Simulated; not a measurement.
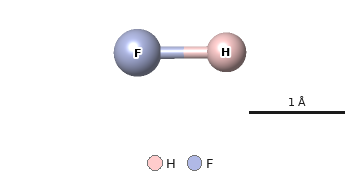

*The structure as given in the input (ball-and-stick view, seen on its broad side).*

Bond lengths as drawn: F–H 0.94 Å.

Geometry relaxation, with input and output: HF

HF, computed with RKS PBE0-D4/def2-TZVP.

Figures and captions count atoms from 1; the log counts them from 0 in places.

**Log**
```
Functional definition: PBE0
  name "PBE0"
  cite "Adamo & Barone, J. Chem. Phys. 110, 6158 (1999) doi:10.1063/1.478522"
  cite "Perdew, Burke & Ernzerhof, Phys. Rev. Lett. 77, 3865 (1996) doi:10.1103/PhysRevLett.77.3865"
  parent pbe
  parameter a = 0.25
  parameter kappa = 0.804
  parameter beta = 0.06672455060314922
  exchange = (1 - a)*pbe_x(kappa = kappa, mu = beta*pi^2/3) + a*exact_x
  correlation = pbe_c(beta = beta)
200 factors; their error is unknown
mean field evaluation 1: about -2730.4136 eV, gradient 3.1e1 eV
mean field evaluation 2: about -2729.0988 eV, gradient 4.6e1 eV
mean field evaluation 4: about -2731.7820 eV, gradient 1.3e-1 eV
mean field evaluation 8: about -2731.7947 eV, gradient 1.1e-2 eV
mean field -2731.79473626 eV, -100.3916048807 hartree, gradient 6.9e-6 eV, S^2 0.000000; 0 other end points of the search recorded, 0 dependent functions left out
the calculation of the forces begins
reference -2731.79474492 eV, -100.3916051990 hartree; 5, 5 occupied and 32, 32 virtual orbitals, 200 factors
relax step   1: F+E_penalty+E_count = -2731.79625461 eV  Δ(F+E_penalty+E_count) = +0.000e0 eV  max|allowed force component| = 8.042e-1 eV/Å  Δτ_max = 0.0000 Å  (21 SCF iters, accepted)
these checks for a lower state are left out or cut short: starts, cluster_reference, orbital_swaps, neighbouring_geometries, increment
200 factors; their error is unknown
mean field evaluation 16: about -2731.7887 eV, gradient 1.6e-3 eV
mean field -2731.80138345 eV, -100.3918491603 hartree, gradient 2.5e-5 eV, S^2 0.000000; 0 other end points of the search recorded, 0 dependent functions left out
the calculation of the forces begins
reference -2731.80139193 eV, -100.3918494721 hartree; 5, 5 occupied and 32, 32 virtual orbitals, 200 factors
relax step   2: F+E_penalty+E_count = -2731.80289780 eV  Δ(F+E_penalty+E_count) = -6.643e-3 eV  max|allowed force component| = 1.763e-1 eV/Å  Δτ_max = 0.0061 Å  (25 SCF iters, accepted)
these checks for a lower state are left out or cut short: starts, cluster_reference, orbital_swaps, neighbouring_geometries, increment
200 factors; their error is unknown
mean field -2731.80169949 eV, -100.3918607745 hartree, gradient 2.5e-5 eV, S^2 0.000000; 0 other end points of the search recorded, 0 dependent functions left out
the calculation of the forces begins
reference -2731.80170792 eV, -100.3918610845 hartree; 5, 5 occupied and 32, 32 virtual orbitals, 200 factors
relax step   3: F+E_penalty+E_count = -2731.80321274 eV  Δ(F+E_penalty+E_count) = -3.149e-4 eV  max|allowed force component| = 7.239e-3 eV/Å  Δτ_max = 0.0017 Å  (25 SCF iters, accepted)
these checks for a lower state are left out or cut short: starts, cluster_reference, orbital_swaps, neighbouring_geometries, increment
200 factors; their error is unknown
mean field evaluation 32: about -2731.7890 eV, gradient 2.0e-5 eV
mean field -2731.80169964 eV, -100.3918607802 hartree, gradient 2.5e-5 eV, S^2 0.000000; 0 other end points of the search recorded, 0 dependent functions left out
the calculation of the forces begins
reference -2731.80170808 eV, -100.3918610903 hartree; 5, 5 occupied and 32, 32 virtual orbitals, 200 factors
relax step   4: F+E_penalty+E_count = -2731.80321297 eV  Δ(F+E_penalty+E_count) = -2.317e-7 eV  max|allowed force component| = 5.402e-3 eV/Å  Δτ_max = 0.0001 Å  (25 SCF iters, accepted)
these checks for a lower state are left out or cut short: starts, cluster_reference, orbital_swaps, neighbouring_geometries, increment
200 factors; their error is unknown
mean field -2731.80169997 eV, -100.3918607921 hartree, gradient 2.5e-5 eV, S^2 0.000000; 0 other end points of the search recorded, 0 dependent functions left out
the calculation of the forces begins
reference -2731.80170840 eV, -100.3918611022 hartree; 5, 5 occupied and 32, 32 virtual orbitals, 200 factors
relax step   5: F+E_penalty+E_count = -2731.80321326 eV  Δ(F+E_penalty+E_count) = -2.917e-7 eV  max|allowed force component| = 9.824e-7 eV/Å  Δτ_max = 0.0000 Å  (25 SCF iters, accepted)
200 factors; their error is unknown
mean field evaluation 64: about -2731.8017 eV, gradient 1.7e-4 eV
```

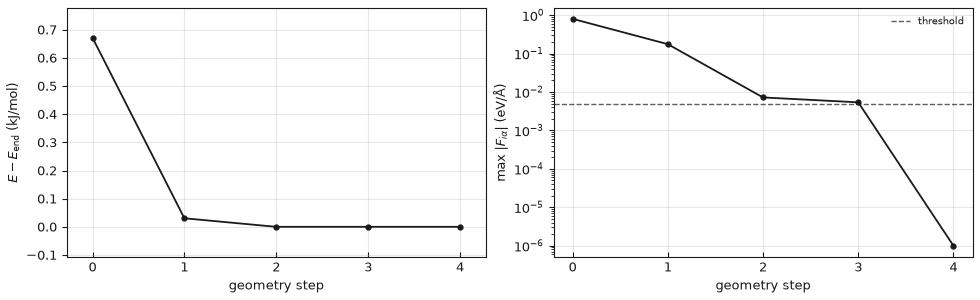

*Progress of the relaxation, step by step (the first geometry is step 0 here and step 1 in the log).*

The largest moves after the best rigid fit, 0.008 Å, are those of H1 and F2. By element the largest moves are F 0.008 Å, H 0.008 Å. Distances before and after: H1–F2 0.935 → 0.920 Å. The energy falls by 0.67 kJ/mol in 4 geometry steps. Largest force component: 0.8 eV/Å at the start, under 0.0001 eV/Å at the end. (Atoms are counted from 1 in the order of the input.)

```
mean field -2731.80169997 eV, -100.3918607921 hartree, gradient 2.5e-5 eV, S^2 0.000000; 1 other end points of the search recorded, 0 dependent functions left out
the calculation of the forces begins
reference -2731.80170840 eV, -100.3918611022 hartree; 5, 5 occupied and 32, 32 virtual orbitals, 200 factors
Total energy: -2731.80322170 eV, -100.3919167147 hartree
Atom 0 at     1.356730    -1.006714     0.626828 Å, force     0.000000    -0.000001     0.000000 eV/Å
Atom 1 at     1.470244    -1.842040     0.995397 Å, force    -0.000000     0.000001    -0.000000 eV/Å
Dipole moment:    -0.049453     0.363913    -0.160568 e Å
```

**Trajectory as extended XYZ (Å, eV, eV/Å), 5 frames, from step=1 to step=5**
```
2
Properties=species:S:1:pos:R:3:forces:R:3 step=1 energy=-2731.79626
H     1.3558   -0.9997    0.6237    0.1093  -0.8042   0.3548
F     1.4712   -1.8490    0.9985   -0.1093   0.8042  -0.3548
2
Properties=species:S:1:pos:R:3:forces:R:3 step=2 energy=-2731.80290
H     1.3565   -1.0052    0.6262    0.0240  -0.1763   0.0778
F     1.4704   -1.8435    0.9960   -0.0240   0.1763  -0.0778
2
Properties=species:S:1:pos:R:3:forces:R:3 step=3 energy=-2731.80321
H     1.3567   -1.0068    0.6269   -0.0010   0.0072  -0.0032
F     1.4702   -1.8420    0.9954    0.0010  -0.0072   0.0032
2
Properties=species:S:1:pos:R:3:forces:R:3 step=4 energy=-2731.80321
H     1.3567   -1.0067    0.6268    0.0007  -0.0054   0.0024
F     1.4703   -1.8421    0.9954   -0.0007   0.0054  -0.0024
2
Properties=species:S:1:pos:R:3:forces:R:3 step=5 energy=-2731.80321
H     1.3567   -1.0067    0.6268    0.0000   0.0000   0.0000
F     1.4702   -1.8420    0.9954    0.0000   0.0000   0.0000
```

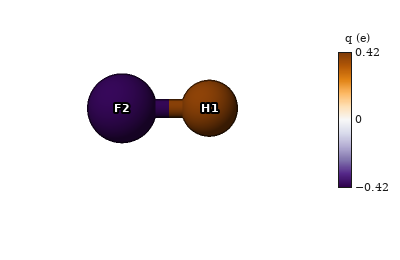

*Mulliken charges, as the colour of each atom (ball-and-stick view, seen at a tilt; atoms are numbered from 1 in the order of the input; Mulliken charges depend strongly on the basis).*

By element: H +0.40 and F −0.40 e.

The run was set up as follows.

**Input file**
```yaml
crystal:
  periodic: [false, false, false]
  atoms:
    - {symbol: H, position_ang: [1.355778, -0.999712, 0.623739]}
    - {symbol: F, position_ang: [1.471196, -1.849042, 0.998486]}
basis:
  gaussian: {orbitals: def2-TZVP}
hamiltonian: {xc: pbe0, dispersion: d4}
relax: {f_tol: 0.005, max_steps: 200}
```

Command:
```bash
dft run in.yaml --threads 8 --pin off --events-out ev --progress --plain --max-ram 19148MiB
```

**Key numbers**

| quantity | value |
| --- | --- |
| outcome | converged |
| total energy | −2731.8032 eV |
| mean-field energy | −2731.8017 eV |
| dispersion energy | −0.0015 eV |
| SCF solution under orbital rotations | stable |
| largest force (length of the vector) at the end | under 0.001 eV/Å |
| dipole moment | 1.93 D |
| hardware | 8 threads of Intel Xeon, 31 GiB of memory available, shared host |
| peak memory | 0.47 GiB |

Time and hardware: the PBE0-D4/def2-TZVP relaxation behind this (2 atoms in its input) took 0.3 s of wall time on 8 threads of Intel Xeon 6975P-C. The machine was shared, and the program was a development build.
